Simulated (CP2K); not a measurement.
# CH2S (methanethial): PBE/def2-TZVPP

What is the vertical singlet–triplet gap of CH2S (methanethial) at PBE/def2-TZVPP? 

Program for the calculation: CP2K 2026.2.

4 further runs of the same task are left out: 1 that didn't finish, 3 set aside as unsound or not needed.

**Measured values to compare with.**

NIST CCCBDB quotes, for the gas: dipole moment 1.65 D.

The results are compared with them further down.

## (1) The system as given

CH2S has 4 atoms, charge 0, and is taken as a singlet. SMILES: `C=S`. The coordinates come from a PBE0-D4/def2-TZVP relaxation.

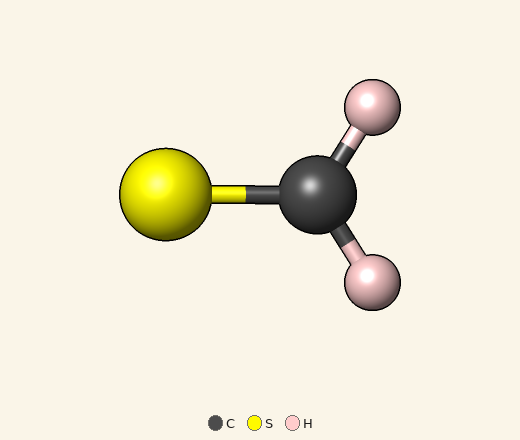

Viewed from a chosen angle; carbon dark grey, sulfur yellow, hydrogen pink.

## (2) The energy at PBE/def2-TZVPP

File gas.inp:

```
&GLOBAL
   PROJECT gas
   RUN_TYPE ENERGY
   PRINT_LEVEL MEDIUM
&END

&FORCE_EVAL
   METHOD QS
   &DFT
      BASIS_SET_FILE_NAME ./def2_tzvpp.basis
      POTENTIAL_FILE_NAME POTENTIAL
      CHARGE 0
      MULTIPLICITY 1
      &QS
         METHOD GAPW
         EPS_DEFAULT 1.0E-10
      &END
      &MGRID
         CUTOFF 280
         REL_CUTOFF 50
         NGRIDS 4
      &END
      &POISSON
         PERIODIC NONE
         POISSON_SOLVER MULTIPOLE
      &END
      &SCF
         SCF_GUESS ATOMIC
         EPS_SCF 1.0E-07
         MAX_SCF 100
         ADDED_MOS 3
         &DIAGONALIZATION
            ALGORITHM STANDARD
         &END
         &MIXING
            METHOD PULAY_MIXING
            ALPHA 0.3
            NBUFFER 4
         &END
      &END
      &XC
         &XC_FUNCTIONAL
            &GGA_X_PBE
            &END
            &GGA_C_PBE
            &END
         &END
      &END
      &PRINT
         &MOMENTS
            PERIODIC F
            REFERENCE COM
            MAX_MOMENT 1
         &END
         &MO ON
            ENERGIES T
            OCCUPATION_NUMBERS T
            NDIGITS 6
            &EACH
               QS_SCF 0
            &END
            ADD_LAST NUMERIC
         &END
         &LOWDIN ON
         &END
         &HIRSHFELD OFF
         &END
         &MO_MOLDEN ON
            NDIGITS 8
         &END
      &END
   &END
   &SUBSYS
      &CELL
         ABC [angstrom] 9.3 7.7 8.7
         PERIODIC NONE
      &END
      &COORD
         C      4.385735     3.711045     4.563270
         S      5.790225     4.201125     5.150570
         H      3.509775     3.567295     5.196540
         H      4.241615     3.498875     3.503460
      &END
      &KIND C
         BASIS_SET def2-TZVPP
         POTENTIAL ALL
         LEBEDEV_GRID 194
         RADIAL_GRID 100
      &END
      &KIND S
         BASIS_SET def2-TZVPP
         POTENTIAL ALL
         LEBEDEV_GRID 194
         RADIAL_GRID 100
      &END
      &KIND H
         BASIS_SET def2-TZVPP
         POTENTIAL ALL
         LEBEDEV_GRID 194
         RADIAL_GRID 100
      &END
   &END
&END
```

Command:

```console
$ OMP_NUM_THREADS=1 cp2k.psmp -i gas.inp > gas.out 2>&1
```

What it wrote:

```text
CP2K| version string:                                       CP2K version 2026.2
[...]
 GLOBAL| Method name                                                        CP2K
[...]
 GLOBAL| Run type                                                         ENERGY
[...]
 DFT| Spin restricted Kohn-Sham (RKS) calculation                            RKS
 DFT| Multiplicity                                                             1
[...]
 DFT| Charge                                                                   0
[...]
 FUNCTIONAL| GGA_X_PBE:
[...]
 FUNCTIONAL| GGA_C_PBE:
[...]
 QS| Method:                                                                GAPW
[...]
 QS| Density cutoff [a.u.]:                                                140.0
[...]
 QS| Relative density cutoff [a.u.]:                                        25.0
[...]
                             - Atoms:                                          4
[...]
                             - Spherical basis functions:                    101
[...]
 Number of electrons:                                                         24
[...]
     1 NoMix/Diag. 0.30E+00    0.8     0.32162986      -437.4478744287 -4.37E+02
[...]
    50 Pulay/Diag. 0.30E+00    0.8     0.00000009      -437.2646571908  1.36E-06
  *** SCF run converged in    50 steps ***
[...]
  Overlap energy of the core charge distribution:               0.00000272274962
  Self energy of the core charge distribution:               -203.87718666563003
  Core Hamiltonian energy:                                   -234.71589967989942
  Hartree energy:                                              53.34024049744314
  Exchange-correlation energy:                                 -6.59647515585569
[...]
                     Mulliken Population Analysis
 #  Atom  Element  Kind  Atomic population                           Net charge
       1     C        1          6.105708                             -0.105708
       2     S        2         16.138901                             -0.138901
       3     H        3          0.878152                              0.121848
       4     H        3          0.877239                              0.122761
 # Total charge                             24.000000                 -0.000000
[...]
  Dipole moment [Debye]
    X= -0.1452720E+01 Y= -0.5113258E+00 Z= -0.6150441E+00  Total=      1.6583513
 ENERGY| Total FORCE_EVAL ( QS ) energy [hartree]           -437.264657190795390
[...]
```

Run time: 40 s. Hardware: 1 thread of Arm Neoverse V1, shared host; peak memory 0.52 GiB.

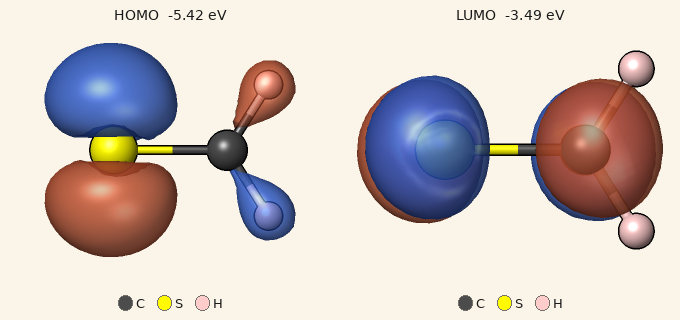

Frontier orbitals of this run, surfaces at ±0.2 Å^-3/2.

## (3) The triplet at the same level

File gas.inp:

```
&GLOBAL
    PROJECT_NAME gas
    RUN_TYPE ENERGY
    PRINT_LEVEL MEDIUM
&END GLOBAL
&FORCE_EVAL
    METHOD QUICKSTEP
    &DFT
        BASIS_SET_FILE_NAME ./def2_tzvpp.basis
        POTENTIAL_FILE_NAME POTENTIAL
        MULTIPLICITY 3
        UKS T
        &QS
            METHOD GAPW
            EPS_DEFAULT 1.0E-10
        &END QS
        &MGRID
            CUTOFF 280
            REL_CUTOFF 50
            NGRIDS 4
        &END MGRID
        &POISSON
            PERIODIC NONE
            POISSON_SOLVER MULTIPOLE
        &END POISSON
        &SCF
            SCF_GUESS ATOMIC
            EPS_SCF 1.0E-06
            MAX_SCF 40
            &OT
                MINIMIZER CG
                PRECONDITIONER FULL_SINGLE_INVERSE
                LINESEARCH 3PNT
            &END OT
            &OUTER_SCF
                EPS_SCF 1.0E-06
                MAX_SCF 10
            &END OUTER_SCF
        &END SCF
        &XC
            &XC_FUNCTIONAL
                &GGA_X_PBE
                &END GGA_X_PBE
                &GGA_C_PBE
                &END GGA_C_PBE
            &END XC_FUNCTIONAL
        &END XC
        &PRINT
            &MOMENTS
                PERIODIC F
                REFERENCE COM
                MAX_MOMENT 1
            &END MOMENTS
            &MO_CUBES
                NLUMO 3
                NHOMO -1
                WRITE_CUBE F
            &END MO_CUBES
            &LOWDIN ON
            &END LOWDIN
            &HIRSHFELD OFF
            &END HIRSHFELD
        &END PRINT
    &END DFT
    &SUBSYS
        &CELL
            ABC 9.3 7.7 8.7
            PERIODIC NONE
        &END CELL
        &COORD
            UNIT bohr
            C     -0.1816027    -0.0633814    -0.0759481
            S      2.4724988     0.8627356     1.0338881
            H     -1.8369272    -0.3350295     1.1207588
            H     -0.4539500    -0.4643246    -2.0786987
        &END COORD
        &TOPOLOGY
            &CENTER_COORDINATES
            &END CENTER_COORDINATES
        &END TOPOLOGY
        &KIND C
            BASIS_SET def2-TZVPP
            POTENTIAL ALL
            LEBEDEV_GRID 194
            RADIAL_GRID 100
        &END KIND
        &KIND S
            BASIS_SET def2-TZVPP
            POTENTIAL ALL
            LEBEDEV_GRID 194
            RADIAL_GRID 100
        &END KIND
        &KIND H
            BASIS_SET def2-TZVPP
            POTENTIAL ALL
            LEBEDEV_GRID 194
            RADIAL_GRID 100
        &END KIND
    &END SUBSYS
&END FORCE_EVAL
```

Command:

```console
$ OMP_NUM_THREADS=1 cp2k.psmp -i gas.inp -o gas.out
```

What it wrote:

```text
CP2K| version string:                                       CP2K version 2026.2
[...]
 GLOBAL| Method name                                                        CP2K
[...]
 GLOBAL| Run type                                                         ENERGY
[...]
 DFT| Spin unrestricted (spin-polarized) Kohn-Sham calculation               UKS
 DFT| Multiplicity                                                             3
[...]
 DFT| Charge                                                                   0
[...]
 FUNCTIONAL| GGA_X_PBE:
[...]
 FUNCTIONAL| GGA_C_PBE:
[...]
 QS| Method:                                                                GAPW
[...]
 QS| Density cutoff [a.u.]:                                                140.0
[...]
 QS| Relative density cutoff [a.u.]:                                        25.0
[...]
                             - Atoms:                                          4
[...]
                             - Spherical basis functions:                    101
[...]
 Number of electrons:                                                         13
[...]
     1 OT CG       0.64E-01    1.4     0.41288006      -428.0224867053 -4.28E+02
[...]
     6 OT CG       0.86E-03    1.5     0.00000098      -437.1997584419 -3.18E-12
  *** SCF run converged in     6 steps ***
[...]
  Overlap energy of the core charge distribution:               0.00000272274950
  Self energy of the core charge distribution:               -203.87718666563003
  Core Hamiltonian energy:                                   -234.60721096425272
  Hartree energy:                                              53.29532898595978
  Exchange-correlation energy:                                 -6.61708874223000
[...]
                     Mulliken Population Analysis
 #  Atom  Element  Kind  Atomic population (alpha,beta) Net charge  Spin moment
       1     C        1         3.477183     2.766870    -0.244054     0.710313
       2     S        2         8.606789     7.376529     0.016682     1.230260
       3     H        3         0.457936     0.428235     0.113830     0.029701
       4     H        3         0.458092     0.428367     0.113542     0.029725
 # Total charge and spin       13.000000    11.000000    -0.000000     2.000000
[...]
  Dipole moment [Debye]
    X= -0.5595473E+00 Y= -0.1957556E+00 Z= -0.2357640E+00  Total=      0.6379640
[...]
 HOMO - LUMO gap [eV] :    2.029515
 ENERGY| Total FORCE_EVAL ( QS ) energy [hartree]           -437.199758441935387
[...]
```

Run time: 9.5 min. Hardware: 1 thread of Arm Neoverse V1, shared host; peak memory 0.49 GiB.

## (4) What came out

At PBE/def2-TZVPP:

| quantity | value |
| --- | --- |
| singlet: total energy | -437.26466 Eh |
| singlet: dipole moment | 1.66 D |
| singlet: HOMO energy | -5.42 eV |
| singlet: LUMO energy | -3.49 eV |
| singlet: HOMO–LUMO gap | 1.93 eV |
| triplet: total energy | -437.19976 Eh |
| triplet: dipole moment | 0.64 D |
| triplet: HOMO energy (highest over α and β) | -3.71 eV |
| triplet: ⟨S²⟩ | 2.005 |
| vertical energy of the triplet above the singlet | 1.766 eV |

What this shows: At this shape the triplet lies 1.77 eV (170 kJ/mol) above the singlet. At PBE/def2-TZVPP: The measured dipole moment is 1.65 D (NIST CCCBDB); the computed value is within 0.01 D.
